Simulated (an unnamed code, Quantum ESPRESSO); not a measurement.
# BeS (F-43m): third-order response, part 2 of 3

Aim: Raman and infrared lines of BeS (F-43m).

Quantum ESPRESSO 8.0 development, patched; DFT LDA, scalar-relativistic, plane waves, PseudoDojo norm-conserving pseudopotentials.

So far. Step 2 (A probe with smearing): A gap of 2.9 eV opens on this mesh, so the crystal is taken as an insulator; the start stands at -3.2 GPa. Step 4 (Self-consistent run for the response): The cell stands at -0.01 GPa, close enough for phonons. The relaxed cell has a = 4.796 Å (conventional setting).

The database entry behind the starting cell differs from later determinations by our own check (0.1 to 0.3 % short, probably kX units), so it need not match the best structure at ambient conditions.

### Step 5. Zone-centre response

At q = 0 one unit cell holds all displacements; symmetry groups them into irreducible representations that are solved one by one. The response to a field gives ε∞ and the Born charges, which polar modes need. Third-order response adds the Raman tensors.

ph.in

```
phonons
&INPUTPH
  prefix = 'x'
  outdir = './tmp'
  fildyn = 'g.dyn'
  tr2_ph = 1.0d-18
  epsil  = .true.
  lraman = .true.
  elop   = .true.
/
0.000000000000 0.000000000000 0.000000000000
```

Started as:

```console
OMP_NUM_THREADS=1 mpirun -n 2 ph.x -nk 2 -in ph.in > ph.out
```

The log of the run:

```text
[banners, grids, parts of the stress and lines that vanish by symmetry left out]
[banner, memory and clock lines left out]
Program PHONON v.8.0dev

     Dynamical matrices for q-points given in input
     (   1q-points):
       N         xq(1)         xq(2)         xq(3)
       1   0.000000000   0.000000000   0.000000000

     ./tmp/x.save/

     IMPORTANT: XC functional enforced from input :
     Exchange-correlation= PW
                           (   1   4   0   0   0   0   0)
     Any further DFT definition will be discarded
     Please, verify this is what you really want

     G-vector sticks info

     Reading collected, re-writing distributed wavefunctions in ./tmp/

     Number and degeneracy of irreps per q-point
       N         xq(1)         xq(2)         xq(3)   N irreps
       1   0.000000000   0.000000000   0.000000000       2
        3   3

     Calculation of q =    0.0000000   0.0000000   0.0000000

     phonons

     bravais-lattice index     =            2
     lattice parameter (alat)  =       9.0627  a.u.
     unit-cell volume          =     186.0854 (a.u.)^3
     number of atoms/cell      =            2
     number of atomic types    =            2
     kinetic-energy cut-off    =      88.0000  Ry
     charge density cut-off    =     352.0000  Ry
     convergence threshold     =      1.0E-18
     beta                      =       0.7000
     number of iterations used =            4
     Exchange-correlation= PW
                           (   1   4   0   0   0   0   0)

     celldm(1)=    9.06270  celldm(2)=    0.00000  celldm(3)=    0.00000
     celldm(4)=    0.00000  celldm(5)=    0.00000  celldm(6)=    0.00000

     crystal axes: (cart. coord. in units of alat)
               a(1) = ( -0.5000  0.0000  0.5000 )
               a(2) = (  0.0000  0.5000  0.5000 )
               a(3) = ( -0.5000  0.5000  0.0000 )

     reciprocal axes: (cart. coord. in units 2 pi/alat)
               b(1) = ( -1.0000 -1.0000  1.0000 )
               b(2) = (  1.0000  1.0000  1.0000 )
               b(3) = ( -1.0000  1.0000 -1.0000 )

     Atoms inside the unit cell:

     Cartesian axes

     site n.  atom      mass           positions (alat units)
        1  Be      9.0122   tau(    1) = (    0.00000    0.00000    0.00000  )
        2  S      32.0600   tau(    2) = (   -0.25000    0.25000    0.25000  )

     Computing dynamical matrix for
                    q = (   0.0000000   0.0000000   0.0000000 )

     25 Sym.Ops. (with q -> -q+G )

     G cutoff =  732.3147  (  20827 G-vectors)     FFT grid: ( 40, 40, 40)
     number of k points=    29
                       cart. coord. in units 2pi/alat
        k(    1) = (   0.0000000   0.0000000   0.0000000), wk =   0.0039062
        k(    2) = (  -0.1250000   0.1250000  -0.1250000), wk =   0.0312500
        k(    3) = (  -0.2500000   0.2500000  -0.2500000), wk =   0.0312500
        [... further k-points left out ...]

     PseudoPot. # 1 for Be read from file:
     ./pseudo/Be.upf
     Pseudo is Norm-conserving, Zval =  4.0

     PseudoPot. # 2 for S  read from file:
     ./pseudo/S.upf
     Pseudo is Norm-conserving + core correction, Zval =  6.0

     Mode symmetry, T_d (-43m)  point group:

     Electric field:
     Dielectric constant
     Born effective charges as d Force / d E
     Raman tensor
     Electro-optic tensor

     Atomic displacements:
     There are    2 irreducible representations

     Representation     1      3 modes -  To be done

     Representation     2      3 modes -  To be done

     Alpha used in Ewald sum =   2.8000

     Electric Fields Calculation

     The passes end when |ddv_scf|^2 is under  8.7E-20 (on this mesh; tr2_ph alone asks  1.0E-18)

      iter #   1   av.it.:   7.2
      thresh= 1.000E-02 alpha_mix =  0.700 |ddv_scf|^2 =  9.244E-08

      [... iterations left out ...]
      iter #   7   av.it.:  13.4
      thresh= 2.601E-10 alpha_mix =  0.700 |ddv_scf|^2 =  9.832E-21

     End of electric fields calculation

          Dielectric constant in cartesian axis

          (       5.465822517      -0.000000000       0.000000000 )
          (      -0.000000000       5.465822517       0.000000000 )
          (       0.000000000       0.000000000       5.465822517 )

          Effective charges (d Force / dE) in cartesian axis without acoustic sum rule applied (asr)

           atom    1  Be    Mean Z*:        1.53996
      Ex  (        1.53996       -0.00000       -0.00000 )
      Ey  (       -0.00000        1.53996        0.00000 )
      Ez  (       -0.00000        0.00000        1.53996 )
           atom    2  S     Mean Z*:       -1.54851
      Ex  (       -1.54851       -0.00000        0.00000 )
      Ey  (       -0.00000       -1.54851        0.00000 )
      Ez  (       -0.00000        0.00000       -1.54851 )

          Effective charges Sum: Mean:       -0.00855
             -0.00855       -0.00000       -0.00000
             -0.00000       -0.00855        0.00000
             -0.00000        0.00000       -0.00855

          Effective charges (d Force / dE) in cartesian axis with asr applied:
           atom    1  Be    Mean Z*:        1.54424
      E*x (        1.54424        0.00000       -0.00000 )
      E*y (       -0.00000        1.54424        0.00000 )
      E*z (        0.00000       -0.00000        1.54424 )
           atom    2  S     Mean Z*:       -1.54424
      E*x (       -1.54424       -0.00000        0.00000 )
      E*y (        0.00000       -1.54424       -0.00000 )
      E*z (       -0.00000        0.00000       -1.54424 )

     Calling punch_plot_e
     Writing on file  drho

     Computing Pc [DH,Drho] |psi>

     Derivative coefficient:  0.001000    Threshold: 1.00E-12
     Non-scf  u_k: avg # of iterations = 16.9
     Non-scf Du_k: avg # of iterations = 29.0

          Dielectric constant from finite-differences

          (       5.465752052       0.000000000      -0.000000000 )
          (       0.000000000       5.465752052       0.000000000 )
          (      -0.000000000      -0.000000000       5.465752052 )

              Electro-optic tensor is defined as
            the derivative of the dielectric tensor
              with respect to one electric field
                 units are Rydberg a.u.

            to obtain the static chi^2 multiply by 1/2

            to convert to pm/Volt multiply per 2.7502

          Electro-optic tensor in cartesian axis:

          (       0.000000000      -0.000000000       0.000000000 )
          (       0.000000000       0.000000000      -3.923784079 )
          (      -0.000000000      -3.923784079      -0.000000000 )

          (       0.000000000      -0.000000000      -3.923784079 )
          (      -0.000000000       0.000000000       0.000000000 )
          (      -3.923784079       0.000000000       0.000000000 )

          (      -0.000000000      -3.923784079      -0.000000000 )
          (      -3.923784079      -0.000000000      -0.000000000 )
          (      -0.000000000      -0.000000000      -0.000000000 )

          Electro-optic tensor: contribution #   1

          (      -0.000000000       0.000000000       0.000000000 )
          (       0.000000000       0.000000000      -3.966193717 )
          (      -0.000000000      -3.966193717      -0.000000000 )

          (       0.000000000       0.000000000      -3.966193717 )
          (       0.000000000      -0.000000000       0.000000000 )
          (      -3.966193717       0.000000000      -0.000000000 )

          (      -0.000000000      -3.966193717      -0.000000000 )
          (      -3.966193717       0.000000000       0.000000000 )
          (      -0.000000000      -0.000000000      -0.000000000 )

          Electro-optic tensor: contribution #   2

          (      -0.000000000      -0.000000000      -0.000000000 )
          (       0.000000000      -0.000000000       0.042409638 )
          (      -0.000000000       0.042409638      -0.000000000 )

          (       0.000000000      -0.000000000       0.042409638 )
          (       0.000000000      -0.000000000      -0.000000000 )
          (       0.042409638      -0.000000000       0.000000000 )

          (      -0.000000000       0.042409638      -0.000000000 )
          (       0.042409638      -0.000000000       0.000000000 )
          (      -0.000000000       0.000000000      -0.000000000 )

     Computing Second order response

      iter #   1   av.it.:  10.7
      thresh= 1.000E-02 alpha_mix =  0.700 |ddv_scf|^2 =  1.379E-07

      [... iterations left out ...]
      iter #  10   av.it.:  14.4
      thresh= 2.339E-11 alpha_mix =  0.700 |ddv_scf|^2 =  5.753E-21

          Raman tensor (au^-1) in cartesian axis

           atom      1
          (      -0.000000000      -0.000000000      -0.000000000 )
          (      -0.000000000      -0.000000000       0.551190357 )
          (       0.000000000       0.551190357       0.000000000 )

          (       0.000000000       0.000000000       0.551190357 )
          (       0.000000000       0.000000000      -0.000000000 )
          (       0.551190357       0.000000000      -0.000000000 )

          (      -0.000000000       0.551190357       0.000000000 )
          (       0.551190357      -0.000000000      -0.000000000 )
          (       0.000000000      -0.000000000       0.000000000 )

           atom      2
          (       0.000000000      -0.000000000       0.000000000 )
          (       0.000000000      -0.000000000      -0.550438643 )
          (      -0.000000000      -0.550438643       0.000000000 )

          (      -0.000000000      -0.000000000      -0.550438643 )
          (      -0.000000000       0.000000000       0.000000000 )
          (      -0.550438643       0.000000000      -0.000000000 )

          (       0.000000000      -0.550438643      -0.000000000 )
          (      -0.550438643      -0.000000000       0.000000000 )
          (      -0.000000000      -0.000000000      -0.000000000 )

     Raman tensor (A^2)

     atom #    1    pol.  1
     -0.565881707903E-15     -0.124685800046E-15     -0.335692538587E-15
     -0.239780384705E-15     -0.680976292561E-15      0.228563176372E+01
      0.959121538819E-17      0.228563176372E+01      0.959121538819E-17
     atom #    1    pol.  2
      0.335692538587E-15      0.104544247731E-14      0.228563176372E+01
      0.127563164663E-14      0.102626004654E-14     -0.105503369270E-15
[...]
atom #    1    pol.  3
[...]
atom #    2    pol.  1
[...]
atom #    2    pol.  2
[...]
atom #    2    pol.  3
[...]
-0.263758423175E-15     -0.196619915458E-15     -0.724136761808E-15

     Representation #   1 modes #   1   2   3

     Self-consistent Calculation

     The passes end when |ddv_scf|^2 is under  8.7E-20 (on this mesh; tr2_ph alone asks  1.0E-18)

      iter #   1   av.it.:   7.9
      thresh= 1.000E-02 alpha_mix =  0.700 |ddv_scf|^2 =  1.311E-07

      [... iterations left out ...]
      iter #   8   av.it.:  13.7
      thresh= 7.205E-11 alpha_mix =  0.700 |ddv_scf|^2 =  2.619E-21

     End of self-consistent calculation

     Convergence has been achieved

     Representation #   2 modes #   4   5   6

     Self-consistent Calculation

     The passes end when |ddv_scf|^2 is under  8.7E-20 (on this mesh; tr2_ph alone asks  1.0E-18)

      iter #   1   av.it.:   8.6
      thresh= 1.000E-02 alpha_mix =  0.700 |ddv_scf|^2 =  2.239E-07

      [... iterations left out ...]
      iter #   9   av.it.:  13.7
      thresh= 2.949E-11 alpha_mix =  0.700 |ddv_scf|^2 =  3.673E-22

     End of self-consistent calculation

     Convergence has been achieved

     Number of q in the star =    1
     List of q in the star:
          1   0.000000000   0.000000000   0.000000000

          Dielectric constant in cartesian axis

          (       5.465822517      -0.000000000       0.000000000 )
          (      -0.000000000       5.465822517       0.000000000 )
          (       0.000000000       0.000000000       5.465822517 )

          Effective charges (d Force / dE) in cartesian axis without acoustic sum rule applied (asr)

           atom    1  Be    Mean Z*:        1.53996
      Ex  (        1.53996       -0.00000       -0.00000 )
      Ey  (       -0.00000        1.53996        0.00000 )
      Ez  (       -0.00000        0.00000        1.53996 )
           atom    2  S     Mean Z*:       -1.54851
      Ex  (       -1.54851       -0.00000        0.00000 )
      Ey  (       -0.00000       -1.54851        0.00000 )
      Ez  (       -0.00000        0.00000       -1.54851 )

          Effective charges Sum: Mean:       -0.00855
             -0.00855       -0.00000       -0.00000
             -0.00000       -0.00855        0.00000
             -0.00000        0.00000       -0.00855

          Effective charges (d Force / dE) in cartesian axis with asr applied:
           atom    1  Be    Mean Z*:        1.54424
      E*x (        1.54424        0.00000       -0.00000 )
      E*y (       -0.00000        1.54424        0.00000 )
      E*z (        0.00000       -0.00000        1.54424 )
           atom    2  S     Mean Z*:       -1.54424
      E*x (       -1.54424       -0.00000        0.00000 )
      E*y (        0.00000       -1.54424       -0.00000 )
      E*z (       -0.00000        0.00000       -1.54424 )

     Diagonalizing the dynamical matrix

     q = (    0.000000000   0.000000000   0.000000000 )

 **************************************************************************
     freq (    1) =      -0.029828 [THz] =      -0.994971 [cm-1]
     freq (    2) =      -0.029828 [THz] =      -0.994971 [cm-1]
     freq (    3) =      -0.029828 [THz] =      -0.994971 [cm-1]
     freq (    4) =      17.795466 [THz] =     593.592861 [cm-1]
     freq (    5) =      17.795466 [THz] =     593.592861 [cm-1]
     freq (    6) =      17.795466 [THz] =     593.592861 [cm-1]
 **************************************************************************

     Mode symmetry, T_d (-43m)  point group:

     freq (   1-   3) =         -1.0  [cm-1]   --> T_2  G_15 P_4   I+R
     freq (   4-   6) =        593.6  [cm-1]   --> T_2  G_15 P_4   I+R
```

Read from the output:

| Quantity | Value |
| --- | --- |
| miss of the charge sum rule | 0.008550 e |
| largest acoustic frequency at the zone centre before the sum rule | -0.99 cm⁻¹ |
| highest optical zone-centre mode (no LO-TO term) | 593.6 cm⁻¹ |
| lowest optical zone-centre mode | 593.6 cm⁻¹ |
| mean high-frequency dielectric constant | 5.466 |
| largest Born charge in size (third of the trace) | 1.548 e |

Born charge (rows field, columns displacement), before the sum rule (e), principal values of the symmetric part by kind of site:

```
atom  atoms with these values    low  middle   high   mean
 Be1                        1   1.54    1.54   1.54   1.54
  S2                        1  -1.55   -1.55  -1.55  -1.55
```

In full for Be1:

```
1.54 0.00 0.00
0.00 1.54 0.00
0.00 0.00 1.54
```

High-frequency dielectric tensor:

```
5.47 0.00 0.00
0.00 5.47 0.00
0.00 0.00 5.47
```

The acoustic modes at Γ come out as far as 1.0 cm⁻¹ from zero, where they should vanish, a small numerical error; the Born charges miss their sum rule by 0.0086 e, which is good.

### Step 6. Modes with the sum rule

A rigid shift of the crystal must cost nothing, but grids and finite bases break this; the acoustic sum rule is imposed before the matrix is diagonalised again. With Born charges the intensities follow, and the static dielectric tensor.

dynmat.in

```
&INPUT
  fildyn = 'g.dyn'
  asr    = 'simple'
  fileig = 'dynmat.eig'
  lperm  = .true.
/
```

Started as:

```console
dynmat.x -in dynmat.in > dynmat.out
```

The log of the run:

```text
[banner, memory and clock lines left out]
Program DYNMAT v.8.0dev

     Reading Dynamical Matrix from file g.dyn
     ...Force constants read
     ...epsilon and Z* read
     ...Raman cross sections read
     A direction for q was not specified:TO-LO splitting will be absent

     Polarizability (A^3 units)
     multiply by 0.401831 for Clausius-Mossotti correction (not under assume_isolated = 'mt')
         9.799575   -0.000000    0.000000
        -0.000000    9.799575    0.000000
         0.000000    0.000000    9.799575

     IR activities are in (D/A)^2/amu units
     Raman activities are in A^4/amu units
     multiply Raman by 0.026072 for Clausius-Mossotti correction (not under assume_isolated = 'mt')

# mode   [cm-1]    [THz]      IR          Raman   depol.fact
    1      0.00    0.0000    0.0000         0.0000    0.7500
    2      0.00    0.0000    0.0000         0.0000    0.7500
    3      0.00    0.0000    0.0000         0.0000    0.7500
    4    593.60   17.7956    7.8208        15.5857    0.7500
    5    593.60   17.7956    7.8208        15.5857    0.7500
    6    593.60   17.7956    7.8208        15.5857    0.7500

Electronic dielectric permittivity tensor (relative, adimensional)
         5.465823   -0.000000    0.000000
        -0.000000    5.465823    0.000000
         0.000000    0.000000    5.465823

 ... with zone-center polar mode contributions
         7.182561    0.000000    0.000000
         0.000000    7.182561   -0.000000
         0.000000   -0.000000    7.182561
```

Read from the output:

```yaml
mean_static_dielectric_constant: 7.183
```

Unit eigenvectors of the mass-weighted matrix after the sum rule; no LO-TO term. The modes at Γ (shares of kinetic energy by element, %):

```
mode  frequency (cm⁻¹)  symmetry  Be %  S %
   1               0.0  acoustic    22   78
   2               0.0  acoustic    22   78
   3               0.0  acoustic    22   78
   4             593.6        T2    78   22
   5             593.6        T2    78   22
   6             593.6        T2    78   22
```

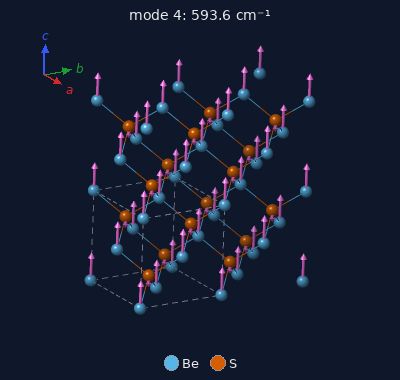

Displacement patterns of mode 4 at Γ; arrows are exaggerated. Bonds to atoms that aren't drawn are left out. 1×2×2 conventional cells are drawn. Some periodic images of atoms are drawn too.

Degenerate modes summed, no LO-TO term. Infrared lines, with heights relative to the strongest:

```
position (cm⁻¹)  lines merged  label  IR intensity, relative
            594             3     T2                     100
```

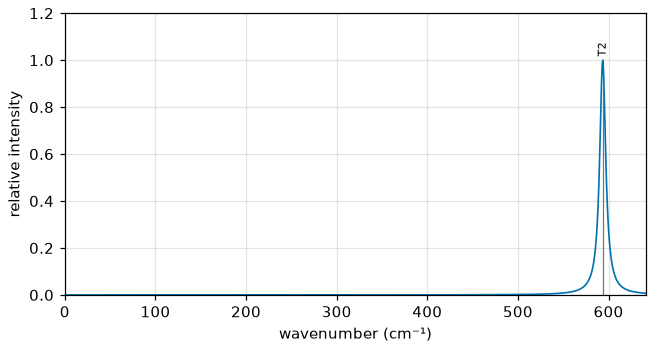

The infrared spectrum, broadened with Lorentzians of width 8 cm⁻¹; bars mark the lines.

Degenerate modes summed. Raman lines, with heights relative to the strongest:

```
position (cm⁻¹)  lines merged  label  Raman activity, relative
            594             3     T2                       100
```

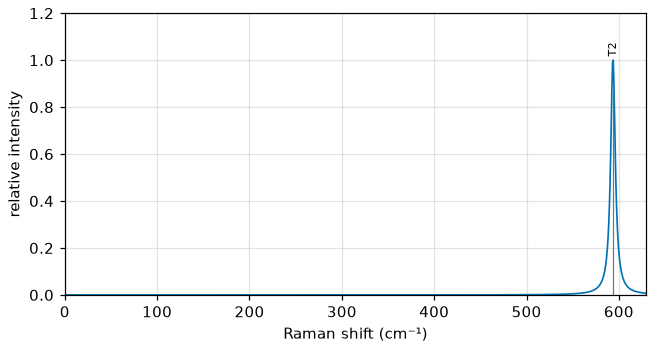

The Raman spectrum, broadened with Lorentzians of width 6 cm⁻¹; bars mark the lines.

Static dielectric tensor (ions relaxed, fixed cell):

```
7.18 0.00 0.00
0.00 7.18 0.00
0.00 0.00 7.18
```

The rule moves no optical mode by more than 0.1 cm⁻¹.

(Continued in part 3 of 3.)

[Host names and launcher messages were left out of these logs when they were recorded.]

[Logs are printed without paths, hosts, clocks, repeated set-up lines and the standing remarks that a program may print on its own settings, such as how far it seeks lower states.]

[Hosts, paths, dates, database ids (printed as entryN), source tags and the programs' standing remarks are cut or masked in the printed files.]
